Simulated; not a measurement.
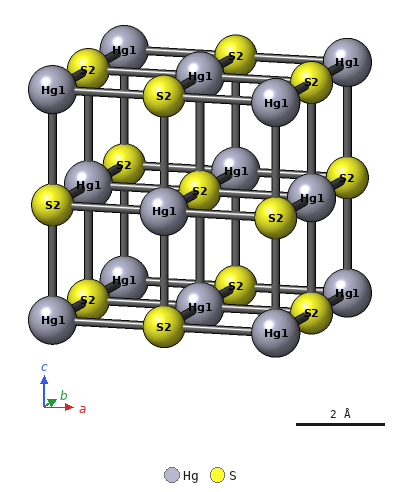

Fig. 1: The structure (ball-and-stick view of the cell 4 times as large as that of the calculation, set on its symmetry axes, seen slightly off an axis; atoms are numbered from 1 in the order of the input). Near neighbours in the crystal (not all of them lie inside the picture): Hg has 6 S at 2.68 Å; S has 6 Hg at 2.68 Å.

## Run report: HgS, single-point calculation

- system: HgS (Fm-3m, 2 atoms in the cell)
- method: DFT, PBE, plane waves, PAW, no spin polarisation

The structure derives from a Materials Project entry. Figures and captions count atoms from 1; the log counts them from 0 in places.

The input:
```yaml
crystal:
  lattice:
    - [0.0, 2.6807778904, 2.6807778904]
    - [2.6807778904, 0.0, 2.6807778904]
    - [2.6807778904, 2.6807778904, 0.0]
  atoms:
    - { symbol: Hg, position: [0.0, 0.0, 0.0] }
    - { symbol: S, position: [0.5, 0.5, 0.5] }
basis:
  ecutwfc: 240.0
kpoints:
  mp_grid: { grid: [14, 14, 14] }
hamiltonian:
  xc: pbe
scf:
  occupations: { method: fermi_dirac, width: 0.15 }
output:
  forces: true
  stress: true
  eigenvalues: true
```

Run on 1 thread of Intel Xeon @ 2.50GHz (Skylake/Cascade Lake), 192 GiB of memory available, shared host.

Command:
```bash
dft run input.yaml --threads 1 --pin off --max-ram 2560MiB --backend cpu --events-out ev --progress --plain --runs-dir out
```

Log:
```
Warning: basis.ecutwfc = 240 eV is below the records' recommended 420 eV, and the density's cutoff is lower with it unless basis.ecutrho_ratio is high enough to keep the records' density cutoff: compare with a run at a higher cutoff
Engine: dft, x86_64-unknown-linux-gnu
Pseudopotentials: kind: paw
Pseudopotential: Hg, paw, valence charge 20, recommended cutoff 420 eV (normal), Hg.paw
Pseudopotential: S, paw, valence charge 6, recommended cutoff 420 eV (normal), S.paw
Functional definition: PBE
  parameter kappa = 0.804
  parameter beta = 0.06672455060314922
  exchange = pbe_x(kappa = kappa, mu = beta*pi^2/3)
  correlation = pbe_c(beta = beta)
Crystal: 2 atoms, lattice volume = 38.531 Å³
Basis set: ecut = 240 eV, 331 PW (Γ), exchange–correlation on 40×40×40 points (8 copies of the dense FFT grid, shifted against one another)
Bands: 17, of which v1, the nominal top of the filled ones, is band 13 counted from 1 (12 counted from 0)
Symmetry: 48 space group operations
Space group: Fm-3m (ITA 225), of the structure as read, at distance tolerance 3.4e-5 Å
k-points: 104 of 2744
Non-local potential: Hg, projectors of the file, l = 0: 3, l = 1: 2, l = 2: 2, l = 3: 1
Non-local potential: S, projectors of the file, l = 0: 2, l = 1: 2, l = 2: 2
PAW form: soft (Blöchl's): semilocal exchange-correlation on the pseudo side does not see the compensation charge
PAW one-centre angular grid: Hg, 590 points (default); XC on 64 Gauss nodes
PAW one-centre angular grid: S, 110 points (default); XC on 64 Gauss nodes
Initial density: superposition of atomic densities (neutral atoms: chi_scale 0, normalization atom), corrected by the library's trained network
Initial wavefunctions: pseudopotential atomic-orbital guess
Functional: x = pbe(κ = 0.804, μ = 0.2195149727645171), c = pbe(β = 0.06672455060314922)
SCF iter   1: F=—  HF=-14713.200062 eV  |F-HF|=—  |Δ(HF+E_count)|=         —  Δρ=3.47e-2  dr2=2.09e-1  ethr=1.77e-3  ⟨swp⟩=4.9  Hψ=8128  notcnv=0
preconditioner: auto → Kerker (q_TF=auto, 2.555 Å⁻¹)  [metal: Δε(μ)=0.069 eV  Ē_g=11.916 eV  σ=0.150 eV  W_gap=0.11  n_scr=14 (ndim 8)  ℏωp=25.4 eV  f_vac=0.002  D(μ)=0.71/eV (n_scr^D=0)]
SCF iter   2: F=—  HF=-14713.117889 eV  |F-HF|=—  |Δ(HF+E_count)|=   8.22e-2  Δρ=1.44e-2  dr2=2.55e-2  ethr=8.04e-4  ⟨swp⟩=3.0  Hψ=3951  notcnv=0
SCF iter   3: F=—  HF=-14713.111102 eV  |F-HF|=—  |Δ(HF+E_count)|=   6.79e-3  Δρ=3.20e-3  dr2=1.79e-3  ethr=9.82e-5  ⟨swp⟩=2.0  Hψ=2925  notcnv=0
SCF iter   4: F=—  HF=-14713.111288 eV  |F-HF|=—  |Δ(HF+E_count)|=   1.86e-4  Δρ=3.10e-4  dr2=2.10e-5  ethr=6.89e-6  ⟨swp⟩=2.7  Hψ=3010  notcnv=0
SCF iter   5: F=—  HF=-14713.111304 eV  |F-HF|=—  |Δ(HF+E_count)|=   1.63e-5  Δρ=6.56e-5  dr2=1.72e-6  ethr=8.06e-8  ⟨swp⟩=2.3  Hψ=2820  notcnv=0
SCF iter   6: F=—  HF=-14713.111304 eV  |F-HF|=—  |Δ(HF+E_count)|=   2.82e-7  Δρ=1.92e-5  dr2=1.68e-7  ethr=6.62e-9  ⟨swp⟩=2.6  Hψ=2778  notcnv=0
SCF iter   7: F=-14713.111304 eV  HF=-14713.111304 eV  |F-HF|=2.23e-8  |Δ(HF+E_count)|=   1.24e-7  Δρ=6.28e-6  dr2=1.93e-8  ethr=3.85e-10  ⟨swp⟩=4.3  Hψ=5610  notcnv=0
SCF 1 converged in 7 iterations: F = -14713.111304 eV  dr2 = 1.93e-8
  greatest PAW one-centre occupation: 1.005 electrons in one spin orbital (limit 2), on the Hg atom at site 0 (counted from 0), in its partial waves of l = 1
```

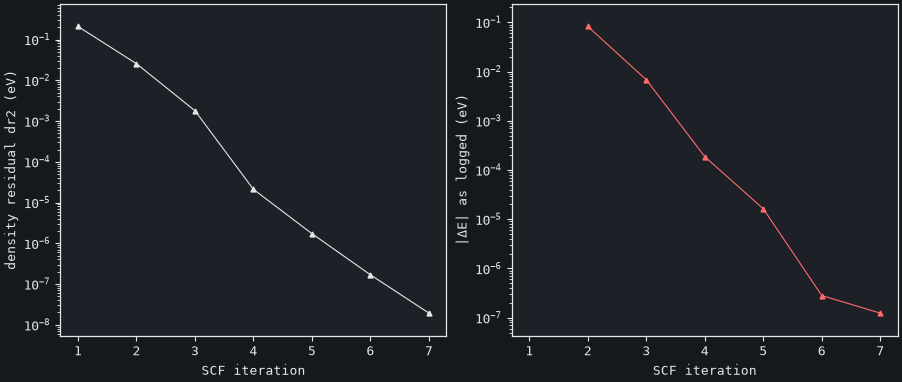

Fig. 2: Convergence of the self-consistent field: density residual dr2 and size of the energy change against the SCF iteration. The residual falls at every step.

```
SCF converged after 7 iterations
Free energy (F): -14713.111304 eV
Harris-Foulkes:  -14713.111304 eV  (|F-HF|=2.23e-8)
Internal energy: -14713.060803 eV  (E = F + TS)
E sigma→0 (E₀):  -14713.086054 eV
Entropy (-TS):   -0.050501 eV (-25.251 meV/atom)
Fermi energy:    12.618221 eV
--- Per-component energies (eV) ---
  E_band       = -397.105152
  E_kinetic    = 722.358372
  E_local      = -2846.068315  (includes V_loc(G=0)·N_el)
  E_nonlocal   = 91.316913
  E_hartree    = 1215.105674
  E_xc         = -320.314478
  E_vxc        = -353.523301  (∫ρ·V_xc dr)
  E_paw        = -10539.879273  (= ΣΔE_a)
  E_vpaw       = -441.400326  (= ΣTr[D̂ρ^β])
  E_aug_tail   = 0.005013  (compensation charges beyond the density's cutoff)
  E_ewald      = -3035.584709
  E_smearing   = -0.050501  (= −TS)
  E_closure    = -0.000000  (closes the sum)
  Σ components = -14713.111304   (vs F -14713.111304, Δ=0.00e0)
--- Forces (eV/Å), atoms counted from 1 ---
  atom   1  Hg    -0.00000000    -0.00000000     0.00000000
  atom   2  S      0.00000000    -0.00000000     0.00000000
  max |Σ_I F_I| component: 1.18e-30 eV/Å
--- Stress (GPa, compression-positive) ---
       11.728124      -0.000000      -0.000000
       -0.000000      11.728124      -0.000000
       -0.000000      -0.000000      11.728124
  P = ⅓ Tr σ = 11.7281 GPa (117.281 kbar)
--- Band table (eV; the first three rows and the last of 104) ---
  k-point 0: bands = ["-102.8674", "-51.0636", "-51.0636", "-51.0636", "-1.5457", "5.6777", "5.6777", "5.6886", "5.6886", "5.6886", "10.9887", "10.9887", "10.9887", "12.1226", "22.1825", "22.1825", "22.1825"]
  k-point 1: bands = ["-102.8670", "-51.0627", "-51.0627", "-51.0615", "-1.4903", "5.6381", "5.6381", "5.6743", "5.7095", "5.7095", "10.3220", "11.0696", "11.0696", "12.8124", "21.3994", "22.0787", "22.0787"]
  k-point 2: bands = ["-102.8640", "-51.0587", "-51.0587", "-51.0424", "-1.3262", "5.5363", "5.5363", "5.6623", "5.7808", "5.7808", "9.3694", "11.2983", "11.2983", "13.8338", "20.2586", "21.5273", "21.5273"]
  k-point 103: bands = ["-102.8576", "-51.0410", "-51.0395", "-51.0268", "-0.1750", "5.2854", "5.5593", "5.7125", "6.3072", "6.9256", "8.4990", "8.5211", "8.9609", "14.8189", "19.5486", "19.7390", "20.3890"]
```

Key numbers:

- outcome: converged
- space group (tolerance 0.01 Å): Fm-3m (225)
- electrons treated: 26
- free energy: −14713.1113 eV
- Fermi energy: 12.618 eV
- gap on the k-point mesh: none (metallic)
- pressure: 11.73 GPa
- largest force (length of the vector): under 0.001 eV/Å
- wall time: 2.2 s
- peak memory: 0.36 GiB

Notes:

Settings chosen away from the usual ones: volume x 0.88. These settings are looser than, or depart from, a standard set-up, so the numbers are not reference values for this system. Results for this metal are sensitive to the k-point mesh. The program warns: the cutoff is below the recommended one. Spin–orbit coupling is left out, which matters for Hg.
